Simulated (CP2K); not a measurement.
**A series of single points on LuN**

System: LuN (Fm-3m, 2 atoms in the cell).
Method: Kohn-Sham DFT of a periodic cell, PBE, GTH-PBE with UZH-DZVP basis, no spin polarisation (CP2K 2026.2).

The 6 runs differ only in the geometry, by an even scaling of the cell at fixed fractional positions. The structure derives from an entry of the Crystallography Open Database.

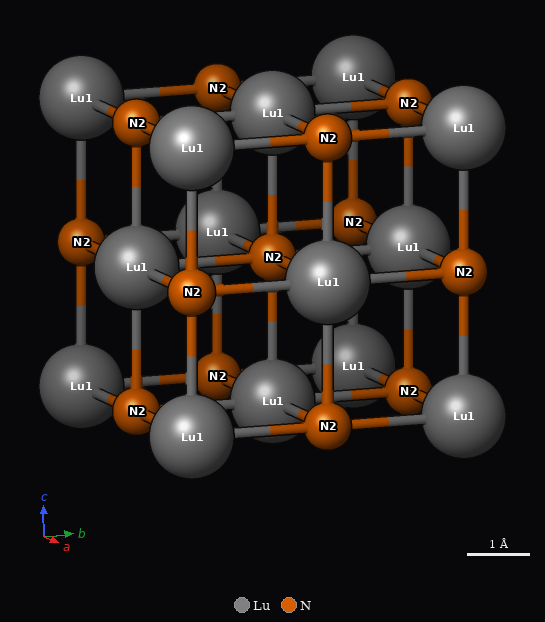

Figure 1. The structure of run 4 (ball-and-stick view of the cell 4 times as large as that of the calculation, set on its symmetry axes, seen slightly off an axis; atoms are numbered from 1 in the order of the input).

**Input of run 4**
```
&GLOBAL
  PROJECT lun_eos
  RUN_TYPE ENERGY_FORCE
  PRINT_LEVEL LOW
&END GLOBAL
&FORCE_EVAL
  METHOD QS
  STRESS_TENSOR ANALYTICAL
  &DFT
    BASIS_SET_FILE_NAME BASIS_MOLOPT_UCL
    BASIS_SET_FILE_NAME BASIS_MOLOPT_UZH
    POTENTIAL_FILE_NAME GTH_POTENTIALS
    WFN_RESTART_FILE_NAME previous-RESTART.kp
    &MGRID
      CUTOFF 450
      REL_CUTOFF 60
      NGRIDS 5
    &END MGRID
    &QS
      METHOD GPW
      EPS_DEFAULT 1.0E-10
    &END QS
    &KPOINTS
      SCHEME MONKHORST-PACK 10 10 10
      GAMMA_CENTERED T
      SYMMETRY T
      SYMMETRY_BACKEND SPGLIB
    &END KPOINTS
    &SCF
      SCF_GUESS RESTART
      EPS_SCF 1.0E-6
      MAX_SCF 100
      ADDED_MOS 10
      CHOLESKY OFF
      EPS_EIGVAL 1.0E-7
      &DIAGONALIZATION ON
        ALGORITHM STANDARD
      &END DIAGONALIZATION
      &MIXING ON
        METHOD BROYDEN_MIXING
        ALPHA 0.4
        BETA 1.5
        NBUFFER 8
      &END MIXING
      &SMEAR ON
        METHOD FERMI_DIRAC
        ELECTRONIC_TEMPERATURE [K] 580.226
      &END SMEAR
    &END SCF
    &XC
      &XC_FUNCTIONAL PBE
      &END XC_FUNCTIONAL
    &END XC
    &PRINT
      &KPOINTS ON
      &END KPOINTS
      &MULLIKEN ON
      &END MULLIKEN
      &MO ON
        ENERGIES T
        OCCUPATION_NUMBERS T
        &EACH
          QS_SCF 0
        &END EACH
        ADD_LAST NUMERIC
      &END MO
    &END PRINT
  &END DFT
  &SUBSYS
    &CELL
      ABC 3.3923899200 3.3923899200 3.3923899201
      ALPHA_BETA_GAMMA 59.9999999998 60.0000000005 60.0000000003
      PERIODIC XYZ
    &END CELL
    &COORD
      Lu  0.0000000000 0.0000000000 0.0000000000
      N   3.3923899200 1.9585972335 1.3849373855
    &END COORD
    &KIND Lu
      BASIS_SET DZVP-MOLOPT-SR-GTH-q25
      POTENTIAL GTH-PBE-q25
    &END KIND
    &KIND N
      BASIS_SET DZVP-MOLOPT-PBE-GTH-q5
      POTENTIAL GTH-PBE-q5
      POTENTIAL_FILE_NAME POTENTIAL_UZH
    &END KIND
    &PRINT
      &ATOMIC_COORDINATES ON
      &END ATOMIC_COORDINATES
      &CELL ON
      &END CELL
    &END PRINT
  &END SUBSYS
  &PRINT
    &FORCES ON
    &END FORCES
    &STRESS_TENSOR ON
    &END STRESS_TENSOR
  &END PRINT
&END FORCE_EVAL
```

Command:
```bash
OMP_NUM_THREADS=4 cp2k.psmp -i lun_eos.inp -o lun_eos.out
```

Run 3 has the same physical settings and fractional positions; its lattice vectors (Å) are:
```
   3.347452    0.000000    0.000000
   1.673726    2.898979    0.000000
   1.673726    0.966326    2.733183
```

**Results, with one run withheld**

| run | volume per atom (Å³) | free energy per atom, from the lowest run given (meV) | pressure (GPa) | gap on the mesh (eV) |
| --- | --- | --- | --- | --- |
| 1 | 12.720 | 29.79 | 12.66 | 0.00 |
| 2 | 12.991 | 12.24 | 8.19 | 0.00 |
| 3 | 13.262 | ? | ? | ? |
| 4 | 13.803 | 0.00 | −2.81 | 0.00 |
| 5 | 14.074 | 7.31 | −5.80 | 0.05 |
| 6 | 14.344 | 19.42 | −8.50 | 0.11 |

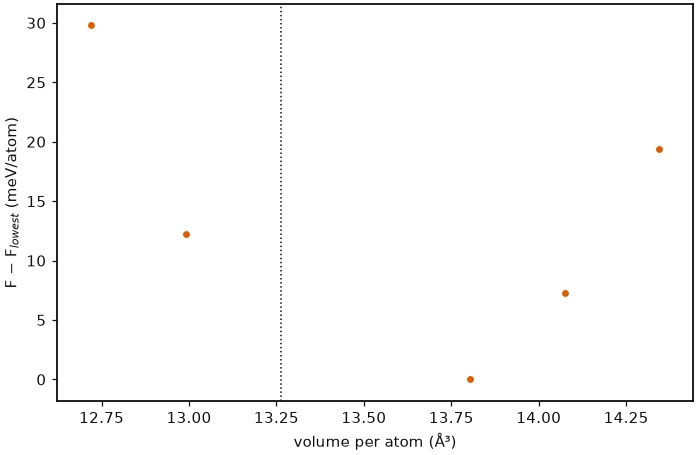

Figure 2. Free energy per atom of the runs given; the dotted line marks run 3.

Estimate the energy of run 3 from the others.

A cubic polynomial in V^(−2/3) (the Birch–Murnaghan form), fitted to the 5 runs given, misses them by at most 0.01 meV per atom. With x = V^(−2/3) − 0.17584 Å⁻², it reads F = −2.0545 + 88.761 x + 5.2935e+05 x² − 70872 x³ (meV per atom). At run 3 it gives 1.87 meV per atom, and the run itself gives 1.88. The slope of the fit gives a pressure −dF/dV of 4.15 GPa there, and the run prints 4.15 GPa. The fit has its minimum at 13.572 Å³ per atom, where V d²F/dV² gives 172 GPa: the bulk modulus at this level, since symmetry fixes the shape and the positions. The gap on the mesh lies between 0.00 eV (run 1) and 0.11 eV (run 6); run 3 has 0.00 eV. These are gaps of this functional on this mesh, which can miss the band edges; they aren't the measured gap.

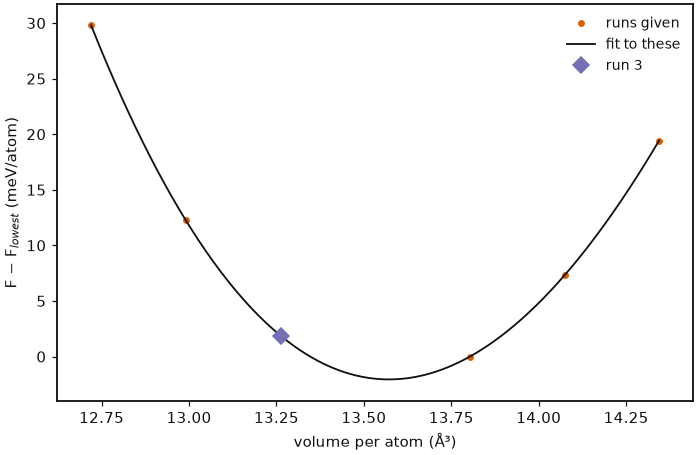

Figure 3. The fit and the withheld run.

**Some lines of the output (run 3)**
```
[...]
 CELL| Volume [angstrom^3]:                                            26.523339
 CELL_REF| Volume [angstrom^3]:                                        26.523339
                        Smear method:                                FERMI_DIRAC
  Step     Update method      Time    Convergence         Total energy    Change
  Fermi energy:                                                 0.37475665210168
  Total energy:                                              -272.80407173161791
  Total energy (extrapolated to T->0):                       -272.80406186953564
 MO| E(Fermi):            0.374757 a.u.         10.197647 eV
 MO| Band gap:            0.281433 a.u.          7.658188 eV
 MO| Band gap:            0.223793 a.u.          6.089719 eV
 MO| Band gap:            0.190582 a.u.          5.185988 eV
 MO| Band gap:            0.268504 a.u.          7.306378 eV
 MO| Band gap:            0.284807 a.u.          7.749993 eV
 MO| Band gap:            0.227794 a.u.          6.198598 eV
```

Time and hardware: 6 timed runs behind this (PBE single point; inputs of 2 atoms) needed 2.5 to 2.6 min of wall time each (median 2.5 min), on 4 threads of Arm Neoverse V1. The hosts were shared, so the times are rough.
